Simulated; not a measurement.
# CH3NO: one molecule under many settings

How do the results and run time of CH3NO respond when the settings are drawn wide?

The runs use an electronic-structure code, Gaussian basis; the settings change from run to run.

**1. The relaxed structure**

The structure was relaxed beforehand with PBE0-D4 in a triple-zeta def2 set.

6 atoms, charge 0, spin multiplicity 1.

Atoms are counted from 1 here; the program's logs count them from 0.

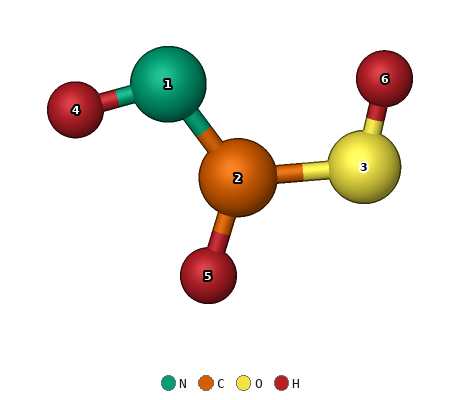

The structure; nitrogen teal, carbon orange, oxygen yellow, hydrogen red; atoms are numbered from 1 in the order of the file.

**2. wB97M-V/cc-pVTZ-DK**

This run has atoms shaken by 0.08 Å, a grid of angular degree 23, the search for lower states set to full.

File in.yaml:

```yaml
crystal:
  periodic: [false, false, false]
  atoms:
    - {symbol: N, position_ang: [-1.117223, -0.345081, -0.200208]}
    - {symbol: C, position_ang: [0.216666, -0.018470, -0.115403]}
    - {symbol: O, position_ang: [0.893139, 0.287408, 0.885096]}
    - {symbol: H, position_ang: [-1.486481, -0.308179, -0.979510]}
    - {symbol: H, position_ang: [0.662673, 0.349897, -1.178972]}
    - {symbol: H, position_ang: [0.477618, -0.088806, 1.535940]}
basis:
  gaussian: {orbitals: cc-pVTZ-DK, final_grid: {core_spheres: 8, valence_spheres: 7, degree: 23}}
hamiltonian: {xc: {name: wB97M-V}}
scf: {lower_state_search: full}
```

Started as:

```sh
> dft run in.yaml --threads 2 --pin off --events-out ev --progress --plain --max-ram 4352MiB
```

Standard output, shortened:

```text
Functional definition: wB97M-V
  name "wB97M-V"
  cite "Mardirossian & Head-Gordon, J. Chem. Phys. 144, 214110 (2016) doi:10.1063/1.4952647"
  cite "Becke, J. Chem. Phys. 107, 8554 (1997) doi:10.1063/1.475007"
  cite "Vydrov & Van Voorhis, J. Chem. Phys. 133, 244103 (2010) doi:10.1063/1.3521275"
  # Of w^i u^j: cxij and so on, Table III.
[...]
  gx(w, u) = 1 - cx + cx01*u + cx10*w
  gss(w, u) = css00 + css04*u^4 + css10*w + css20*w^2 + css43*w^4*u^3
  gos(w, u) = cos00 + cos10*w + (cos20 + cos21*u)*w^2 + (cos60 + cos61*u)*w^6
[...]
      + integral(e_c_pw_mod_opposite_spin*gos(b97_w_opposite, b97_u_opposite)) + vv10(b, c)
690 factors; their error is unknown
156 factors; integrals over basis functions are off by at most 1.2e-5 eV
[...]
mean field -4622.96268756 eV, -169.8907452113 hartree, gradient 6.2e-5 eV, S^2 0.000000; 0 other end points of the search recorded, 0 dependent functions left out
reference -4622.96271605 eV, -169.8907462580 hartree; 12, 12 occupied and 120, 120 virtual orbitals, 690 factors
Total energy: -4622.96271605 eV, -169.8907462580 hartree
Relativity: scalar
```

Wall time 1.6 s (2 threads of Arm Neoverse V2, shared host).

**3. wB97X/6-31G***

Options: unrestricted orbitals, high accuracy.

File in.yaml:

```yaml
crystal:
  periodic: [false, false, false]
  atoms:
    - {symbol: N, position_ang: [-0.978123, -0.318667, -0.109386]}
    - {symbol: C, position_ang: [0.209674, 0.080088, -0.223944]}
    - {symbol: O, position_ang: [1.017265, 0.220081, 0.831148]}
    - {symbol: H, position_ang: [-1.440495, -0.364066, -1.011103]}
    - {symbol: H, position_ang: [0.731064, 0.355696, -1.143144]}
    - {symbol: H, position_ang: [0.502714, -0.037132, 1.610128]}
basis:
  gaussian: {orbitals: "6-31G*"}
magnetization: {spin_polarized: true, initial_magnetization: 0}
hamiltonian: {xc: {name: wB97X}}
accuracy: high
```

The command is unchanged.

Standard output, shortened:

```text
Functional definition: wB97X
  name "wB97X"
  cite "Chai & Head-Gordon, J. Chem. Phys. 128, 084106 (2008) doi:10.1063/1.2834918"
  cite "Becke, J. Chem. Phys. 107, 8554 (1997) doi:10.1063/1.475007"
[...]
  # The coefficients of nought are those of the uniform gas.
[...]
      + exact_x_lr(omega)
[...]
      + integral(e_c_pw_opposite_spin*poly(b97_u_opposite, 1, cos1, cos2, cos3, cos4))
1105 factors; integrals over basis functions are off by at most 3.2e-9 eV
216 factors; integrals over basis functions are off by at most 2.4e-9 eV
[...]
mean field -4621.06558032 eV, -169.8210278059 hartree, gradient 2.8e-8 eV, S^2 0.000000; 0 other end points of the search recorded, 0 dependent functions left out
reference -4621.06557878 eV, -169.8210277493 hartree; 12, 12 occupied and 39, 39 virtual orbitals, 1105 factors
Total energy: -4621.06557878 eV, -169.8210277493 hartree
```

Wall time 7 s (2 threads of Arm Neoverse V2, shared host); peak memory 0.41 GiB.

⟨S²⟩ 0.000.

**4. BHLYP/def2-SVP**

Set apart from the defaults: charge +1, multiplicity 2, atoms shaken by 0.03 Å, D3(BJ) dispersion.

File in.yaml:

```yaml
crystal:
  periodic: [false, false, false]
  atoms:
    - {symbol: N, position_ang: [-0.987813, -0.317224, -0.133410]}
    - {symbol: C, position_ang: [0.247098, 0.083106, -0.153084]}
    - {symbol: O, position_ang: [0.977698, 0.249504, 0.723370]}
    - {symbol: H, position_ang: [-1.412279, -0.352536, -0.978225]}
    - {symbol: H, position_ang: [0.718791, 0.377282, -1.161261]}
    - {symbol: H, position_ang: [0.496080, -0.046634, 1.610748]}
basis:
  gaussian: {orbitals: def2-SVP}
total_charge: 1
magnetization: {spin_polarized: true, initial_magnetization: 1}
hamiltonian: {xc: {name: BHLYP}, dispersion: d3bj}
```

Same command.

Standard output:

```text
Functional definition: BHLYP
  name "BHLYP"
  cite "Becke, J. Chem. Phys. 98, 1372 (1993) doi:10.1063/1.464304"
  cite "Becke, Phys. Rev. A 38, 3098 (1988) doi:10.1103/PhysRevA.38.3098"
  cite "Lee, Yang & Parr, Phys. Rev. B 37, 785 (1988) doi:10.1103/PhysRevB.37.785"
  parameter a = 0.5
  exchange = (1 - a)*b88_x + a*exact_x
  correlation = lyp_c
572 factors; integrals over basis functions are off by at most 1.2e-3 eV
mean field evaluation 1: about -4598.4911 eV, gradient 4.1e1 eV
mean field evaluation 2: about -4600.4235 eV, gradient 3.7e1 eV
mean field evaluation 4: about -4605.1052 eV, gradient 1.8e0 eV
mean field evaluation 8: about -4605.1434 eV, gradient 1.1e-1 eV
mean field evaluation 16: about -4605.1438 eV, gradient 9.1e-3 eV
mean field evaluation 32: about -4605.1431 eV, gradient 1.1e-1 eV
mean field -4605.15304116 eV, -169.2362527779 hartree, gradient 6.2e-6 eV, S^2 0.756477; 2 other end points of the search recorded, 0 dependent functions left out
reference -4605.15314421 eV, -169.2362565647 hartree; 12, 11 occupied and 45, 46 virtual orbitals, 572 factors
Total energy: -4605.24110668 eV, -169.2394891258 hartree
```

Run time: 1.8 s. Hardware: 2 threads of Arm Neoverse V2, shared host.

⟨S²⟩ 0.756.

**5. PBE-QIDH/x2c-TZVPPall**

This run has atoms shaken by 0.03 Å.

File in.yaml:

```yaml
crystal:
  periodic: [false, false, false]
  atoms:
    - {symbol: N, position_ang: [-0.990893, -0.288562, -0.117354]}
    - {symbol: C, position_ang: [0.189035, 0.069043, -0.274045]}
    - {symbol: O, position_ang: [0.959944, 0.160076, 0.817929]}
    - {symbol: H, position_ang: [-1.469381, -0.399546, -1.030855]}
    - {symbol: H, position_ang: [0.728020, 0.364073, -1.138935]}
    - {symbol: H, position_ang: [0.558226, -0.058359, 1.586295]}
basis:
  gaussian: {orbitals: x2c-TZVPPall}
hamiltonian: {xc: {name: PBE-QIDH}}
output: {forces: true}
```

Same command.

Standard output, shortened:

```text
Functional definition: PBE-QIDH
  name "PBE-QIDH"
  cite "Brémond, Sancho-García, Pérez-Jiménez & Adamo, J. Chem. Phys. 141, 031101 (2014) doi:10.1063/1.4890314"
  cite "Perdew, Burke & Ernzerhof, Phys. Rev. Lett. 77, 3865 (1996) doi:10.1103/PhysRevLett.77.3865"
[...]
826 factors; integrals over basis functions are off by at most 1.2e-3 eV
[...]
mean field -4614.90828488 eV, -169.5947513722 hartree, gradient 5.5e-6 eV, S^2 0.000000; 0 other end points of the search recorded, 0 dependent functions left out
3 core orbitals not correlated: weight in the atoms' cores, before any rotation towards them, 1.000 or more for the frozen orbitals, at most 0.000 for the correlated occupied ones
reference -4614.90829307 eV, -169.5947516731 hartree; 9, 9 occupied and 123, 123 virtual orbitals, 826 factors
second order -18.29423103 eV of doubles, -0.00000000 eV of singles
[...]
Total energy: -4621.00637008 eV, -169.8188518699 hartree
Relativity: scalar
Atom 0 at    -0.990893    -0.288562    -0.117354 Å, force    -1.698691    -0.709893    -1.725694 eV/Å
Atom 1 at     0.189035     0.069043    -0.274045 Å, force     0.152167    -0.093097     2.312311 eV/Å
Atom 2 at     0.959944     0.160076     0.817929 Å, force     3.256487     1.575023    -3.969609 eV/Å
Atom 3 at    -1.469381    -0.399546    -1.030855 Å, force     0.422634     0.324415     0.988533 eV/Å
Atom 4 at     0.728020     0.364073    -1.138935 Å, force     0.335402     0.060313    -0.777588 eV/Å
Atom 5 at     0.558226    -0.058359     1.586295 Å, force    -2.468000    -1.156761     3.172047 eV/Å
Dipole moment:     0.067216     0.028956    -0.228630 e Å
```

Wall time 3.7 s (2 threads of Arm Neoverse V2, shared host); peak memory 0.3 GiB.

Largest force 5.371 eV/Å, dipole 1.15 D.

**6. LC-wPBE/aug-pcseg-2**

Options: charge -1, multiplicity 2, atoms shaken by 0.15 Å, density fitting with cc-pVTZ-jkfit.

File in.yaml:

```yaml
crystal:
  periodic: [false, false, false]
  atoms:
    - {symbol: N, position_ang: [-1.070438, -0.414146, -0.456616]}
    - {symbol: C, position_ang: [0.053702, 0.200746, -0.233315]}
    - {symbol: O, position_ang: [1.090807, 0.057104, 0.871074]}
    - {symbol: H, position_ang: [-1.306814, -0.451242, -1.081017]}
    - {symbol: H, position_ang: [0.843699, 0.445662, -1.040862]}
    - {symbol: H, position_ang: [0.500638, -0.030466, 1.686237]}
basis:
  gaussian: {orbitals: aug-pcseg-2, fitting: {mean_field: cc-pVTZ-jkfit}}
total_charge: -1
magnetization: {spin_polarized: true, initial_magnetization: 1}
hamiltonian: {xc: {name: LC-wPBE}}
output: {forces: true}
```

The command is unchanged.

Standard output, shortened:

```text
Functional definition: LC-wPBE
  name "LC-wPBE"
  cite "Vydrov & Scuseria, J. Chem. Phys. 125, 234109 (2006) doi:10.1063/1.2409292"
  cite "Heyd & Scuseria, J. Chem. Phys. 120, 7274 (2004) doi:10.1063/1.1668634"
  cite "Ernzerhof & Perdew, J. Chem. Phys. 109, 3313 (1998) doi:10.1063/1.476928"
  cite "Perdew, Burke & Ernzerhof, Phys. Rev. Lett. 77, 3865 (1996) doi:10.1103/PhysRevLett.77.3865"
  parent pbe
[...]
327 factors; integrals over basis functions are off by at most 7.7e-1 eV
327 factors; integrals over basis functions are off by at most 4.4e-2 eV
[...]
mean field -4614.06300442 eV, -169.5636878883 hartree, gradient 9.0e-6 eV, S^2 0.750014; 4 other end points of the search recorded, 0 dependent functions left out
[...]
reference -4614.06300444 eV, -169.5636878890 hartree; 13, 12 occupied and 194, 195 virtual orbitals, 327 factors
Total energy: -4614.06300444 eV, -169.5636878890 hartree
Atom 0 at    -1.070438    -0.414146    -0.456616 Å, force    22.305373     4.989062    51.908887 eV/Å
Atom 1 at     0.053702     0.200746    -0.233315 Å, force     2.755551    -3.981607    -1.268552 eV/Å
Atom 2 at     1.090807     0.057104     0.871074 Å, force    -6.106564     0.733975    -0.750945 eV/Å
Atom 3 at    -1.306814    -0.451242    -1.081017 Å, force   -18.470893    -2.119836   -49.582243 eV/Å
Atom 4 at     0.843699     0.445662    -1.040862 Å, force    -1.978570     0.490575     0.618526 eV/Å
Atom 5 at     0.500638    -0.030466     1.686237 Å, force     1.495104    -0.112168    -0.925672 eV/Å
Dipole moment:    -0.364233     0.217039    -4.082804 e Å
```

Wall time 9.5 s (2 threads of Arm Neoverse V2, shared host); peak memory 0.33 GiB.

Largest force 56.718 eV/Å, ⟨S²⟩ 0.750.

**7. HSE06/def2-SVP**

Set apart from the defaults: unrestricted orbitals, finite nuclei.

File in.yaml:

```yaml
crystal:
  periodic: [false, false, false]
  atoms:
    - {symbol: N, position_ang: [-0.978123, -0.318667, -0.109386]}
    - {symbol: C, position_ang: [0.209674, 0.080088, -0.223944]}
    - {symbol: O, position_ang: [1.017265, 0.220081, 0.831148]}
    - {symbol: H, position_ang: [-1.440495, -0.364066, -1.011103]}
    - {symbol: H, position_ang: [0.731064, 0.355696, -1.143144]}
    - {symbol: H, position_ang: [0.502714, -0.037132, 1.610128]}
basis:
  gaussian: {orbitals: def2-SVP, nuclear_model: gaussian}
magnetization: {spin_polarized: true, initial_magnetization: 0}
hamiltonian: {xc: {name: HSE06}}
output: {forces: true}
```

Same command.

Standard output, shortened:

```text
Functional definition: HSE06
  name "HSE06"
  cite "Heyd, Scuseria & Ernzerhof, J. Chem. Phys. 118, 8207 (2003) doi:10.1063/1.1564060"
  cite "Krukau, Vydrov, Izmaylov & Scuseria, J. Chem. Phys. 125, 224106 (2006) doi:10.1063/1.2404663"
  cite "Heyd & Scuseria, J. Chem. Phys. 120, 7274 (2004) doi:10.1063/1.1668634"
  cite "Ernzerhof & Perdew, J. Chem. Phys. 109, 3313 (1998) doi:10.1063/1.476928"
  cite "Perdew, Burke & Ernzerhof, Phys. Rev. Lett. 77, 3865 (1996) doi:10.1103/PhysRevLett.77.3865"
  parent pbe
[...]
  # The whole range is PBE's own exchange, as in plane waves. The composition of these papers is wPBEh.
[...]
574 factors; integrals over basis functions are off by at most 1.4e-3 eV
51 factors; integrals over basis functions are off by at most 5.7e-7 eV
[...]
mean field -4613.67520345 eV, -169.5494364655 hartree, gradient 2.3e-5 eV, S^2 0.000000; 0 other end points of the search recorded, 0 dependent functions left out
[...]
reference -4613.67522617 eV, -169.5494373004 hartree; 12, 12 occupied and 45, 45 virtual orbitals, 574 factors
Total energy: -4613.67522617 eV, -169.5494373004 hartree
Atom 0 at    -0.978123    -0.318667    -0.109386 Å, force    -0.214339    -0.094262     0.219236 eV/Å
Atom 1 at     0.209674     0.080088    -0.223944 Å, force     0.139539    -0.005398     0.440382 eV/Å
Atom 2 at     1.017265     0.220081     0.831148 Å, force     0.063452     0.041756    -0.188156 eV/Å
Atom 3 at    -1.440495    -0.364066    -1.011103 Å, force    -0.102787    -0.010151    -0.206402 eV/Å
Atom 4 at     0.731064     0.355696    -1.143144 Å, force     0.201917     0.103201    -0.323445 eV/Å
Atom 5 at     0.502714    -0.037132     1.610128 Å, force    -0.087781    -0.035146     0.058384 eV/Å
Dipole moment:     0.033135     0.032435    -0.186881 e Å
```

Run time: 1.1 s. Hardware: 2 threads of Arm Neoverse V2, shared host.

Largest force 0.462 eV/Å, dipole 0.92 D, ⟨S²⟩ 0.000.

**8. B97/def2-TZVP**

Options: the search for lower states set to full.

in.yaml: that of step 7 with these lines changed.

```diff
@@ -10,5 +10,5 @@
 basis:
-  gaussian: {orbitals: def2-SVP, nuclear_model: gaussian}
-magnetization: {spin_polarized: true, initial_magnetization: 0}
-hamiltonian: {xc: {name: HSE06}}
+  gaussian: {orbitals: def2-TZVP}
+hamiltonian: {xc: {name: B97}}
+scf: {lower_state_search: full}
 output: {forces: true}
```

Same command.

Standard output, shortened:

```text
Functional definition: B97
  name "B97"
  cite "Becke, J. Chem. Phys. 107, 8554 (1997) doi:10.1063/1.475007"
[...]
      + integral(e_c_pw_opposite_spin*poly(b97_u_opposite, cos0, cos1, cos2))
618 factors; their error is unknown
[...]
mean field -4622.94391817 eV, -169.8900554488 hartree, gradient 4.1e-5 eV, S^2 0.000000; 0 other end points of the search recorded, 0 dependent functions left out
[...]
reference -4622.94393585 eV, -169.8900560984 hartree; 12, 12 occupied and 99, 99 virtual orbitals, 618 factors
Total energy: -4622.94393585 eV, -169.8900560984 hartree
Atom 0 at    -0.978123    -0.318667    -0.109386 Å, force    -0.376198    -0.131438     0.086751 eV/Å
Atom 1 at     0.209674     0.080088    -0.223944 Å, force     0.178765     0.089036    -0.265528 eV/Å
Atom 2 at     1.017265     0.220081     0.831148 Å, force     0.264346     0.062382     0.197100 eV/Å
Atom 3 at    -1.440495    -0.364066    -1.011103 Å, force    -0.062686    -0.011244    -0.084667 eV/Å
Atom 4 at     0.731064     0.355696    -1.143144 Å, force     0.025165     0.012021    -0.031405 eV/Å
Atom 5 at     0.502714    -0.037132     1.610128 Å, force    -0.029392    -0.020757     0.097749 eV/Å
Dipole moment:     0.059775     0.041534    -0.190768 e Å
```

It took 1.9 s on 2 threads of Arm Neoverse V2, shared host.

Largest force 0.408 eV/Å, dipole 0.98 D.

**9. wB97/STO-3G**

Options: high accuracy.

in.yaml: that of step 8 with these lines changed.

```diff
@@ -10,5 +10,4 @@
 basis:
-  gaussian: {orbitals: def2-TZVP}
-hamiltonian: {xc: {name: B97}}
-scf: {lower_state_search: full}
-output: {forces: true}
+  gaussian: {orbitals: STO-3G}
+hamiltonian: {xc: {name: wB97}}
+accuracy: high
```

Launched as before.

Standard output, shortened:

```text
Functional definition: wB97
  name "wB97"
  cite "Chai & Head-Gordon, J. Chem. Phys. 128, 084106 (2008) doi:10.1063/1.2834918"
  cite "Becke, J. Chem. Phys. 107, 8554 (1997) doi:10.1063/1.475007"
[...]
  # The coefficients of nought are those of the uniform gas.
[...]
      + integral(e_c_pw_opposite_spin*poly(b97_u_opposite, 1, cos1, cos2, cos3, cos4))
324 factors; integrals over basis functions are off by at most 3.1e-8 eV
190 factors; integrals over basis functions are off by at most 1.1e-9 eV
[...]
mean field -4560.00198823 eV, -167.5769821870 hartree, gradient 5.3e-8 eV, S^2 0.000000; 0 other end points of the search recorded, 0 dependent functions left out
reference -4560.00198776 eV, -167.5769821698 hartree; 12, 12 occupied and 6, 6 virtual orbitals, 324 factors
Total energy: -4560.00198776 eV, -167.5769821698 hartree
```

Run time: 1.9 s. Hardware: 2 threads of Arm Neoverse V2, shared host.

**10. CAM-B3LYP/ANO-RCC-VTZP**

Options: density fitting with def2-universal-jkfit, a point charge of 2.00 e beside it.

in.yaml: that of step 9 with these lines changed.

```diff
@@ -10,4 +10,3 @@
 basis:
-  gaussian: {orbitals: STO-3G}
-hamiltonian: {xc: {name: wB97}}
-accuracy: high
+  gaussian: {orbitals: ANO-RCC-VTZP, fitting: {mean_field: def2-universal-jkfit}, point_charges: [{charge: 2.00, position_ang: [5.401, 0.350, 0.504]}]}
+hamiltonian: {xc: {name: CAM-B3LYP}}
```

Same command.

Standard output, shortened:

```text
Functional definition: CAM-B3LYP
  name "CAM-B3LYP"
  cite "Yanai, Tew & Handy, Chem. Phys. Lett. 393, 51 (2004) doi:10.1016/j.cplett.2004.06.011"
  cite "Iikura, Tsuneda, Yanai & Hirao, J. Chem. Phys. 115, 3540 (2001) doi:10.1063/1.1383587"
  cite "Becke, Phys. Rev. A 38, 3098 (1988) doi:10.1103/PhysRevA.38.3098"
  cite "Lee, Yang & Parr, Phys. Rev. B 37, 785 (1988) doi:10.1103/PhysRevB.37.785"
  cite "Vosko, Wilk & Nusair, Can. J. Phys. 58, 1200 (1980) doi:10.1139/p80-159"
[...]
  # Exact exchange under (alpha + beta erf(omega r))/r, Becke's under what is left of 1/r.
[...]
283 factors; integrals over basis functions are off by at most 4.9e-1 eV
283 factors; integrals over basis functions are off by at most 6.7e-4 eV
[...]
mean field -4625.93965300 eV, -170.0001466732 hartree, gradient 6.9e-5 eV, S^2 0.000000; 0 other end points of the search recorded, 0 dependent functions left out
reference -4625.93977332 eV, -170.0001510948 hartree; 12, 12 occupied and 120, 120 virtual orbitals, 283 factors
Total energy: -4625.93977332 eV, -170.0001510948 hartree
Relativity: scalar
```

It took 1.4 s on 2 threads of Arm Neoverse V2, shared host.

**11. All runs side by side**

```
                 level  charge  multiplicity               geometry  functions  energy (eV)   time
    wB97M-V/cc-pVTZ-DK       0             1                 shaken        132    -4622.963  1.6 s
          wB97X/6-31G*       0             1                relaxed         51    -4621.066    7 s
        BHLYP/def2-SVP       1             2                 shaken         57    -4605.241  1.8 s
 PBE-QIDH/x2c-TZVPPall       0             1                 shaken        135    -4621.006  3.7 s
   LC-wPBE/aug-pcseg-2      -1             2                 shaken        207    -4614.063  9.5 s
        HSE06/def2-SVP       0             1                relaxed         57    -4613.675  1.1 s
         B97/def2-TZVP       0             1                relaxed        111    -4622.944  1.9 s
           wB97/STO-3G       0             1                relaxed         18    -4560.002  1.9 s
CAM-B3LYP/ANO-RCC-VTZP       0             1  relaxed, point charge        132    -4625.940  1.4 s
```

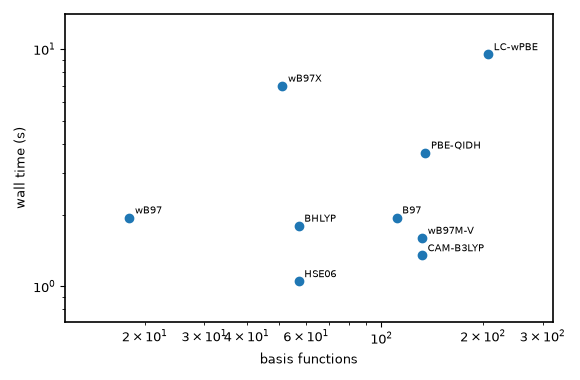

Wall time against the number of basis functions (shared host).

**12. Summary of results**

```
                                         quantity                       value
                                             runs                           9
                                         quickest       HSE06/def2-SVP, 1.1 s
                                          slowest  LC-wPBE/aug-pcseg-2, 9.5 s
spread of total energies, same state and geometry                     62.9 eV
                  dipole, same state and geometry              0.92 to 0.98 D
```

**Reading.** Run time spans a factor of 9, from HSE06/def2-SVP to LC-wPBE/aug-pcseg-2. The jobs differ in tasks and options as well as level. The totals spread over 63 eV; they can't be compared across methods or bases. At the PBE0-D4/def2-TZVP geometry and in the same state, runs without warnings or point charges leave forces up to 0.46 eV/Å (HSE06/def2-SVP), against 5.4 eV/Å where the atoms were moved.
